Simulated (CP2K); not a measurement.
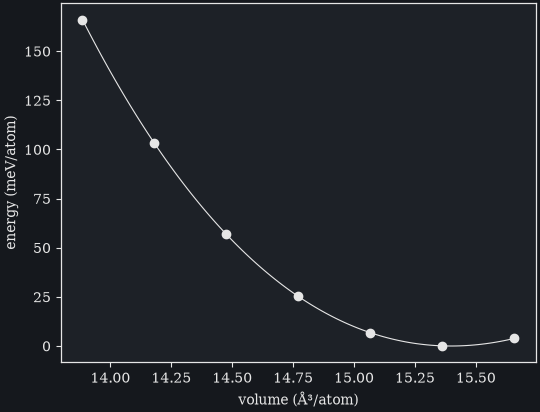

The plot gives the computed energy against volume.

Calculation (CP2K 2026.2): DFT in Gaussian orbitals with a plane-wave density, no spin polarisation; energies at scaled volumes of the given cell, shape and fractions fixed, counted from the fit's minimum, third-order Birch-Murnaghan fit. Level: PBEsol.

### For which of these solids was it computed?
A. MoPt₂, Immm (No. 71)
B. NbAs, I4_1md (No. 109)
C. CuAu₃, Pm-3m (No. 221)

A, MoPt₂: energy from 0 meV/atom to 166 meV/atom, V0 15.4 Å³/atom, B0 292 GPa. The others give: CuAu₃, energy from 0.78 meV/atom to 78.19 meV/atom, V0 16.22 Å³/atom, B0 168 GPa; NbAs, energy from 0.56 meV/atom to 48.54 meV/atom, V0 17.53 Å³/atom, B0 174 GPa.

For CuAu₃, limits of the calculation: spin-orbit coupling left out, heavy elements.

For MoPt₂, limits of the calculation: spin-orbit coupling left out, heavy elements; shape and atomic fractions are frozen while scaling, which makes layered, chain and framework solids too stiff.

For NbAs, limits of the calculation: shape and atomic fractions are frozen while scaling, which makes layered, chain and framework solids too stiff.

Timing: 3 timed runs behind this (PBEsol equation of state; inputs of 3 to 4 atoms) took 8.6 to 33 min of wall time each, on 1 to 4 threads of Arm Neoverse V1 or Arm Neoverse V2. The hosts were shared with other jobs.
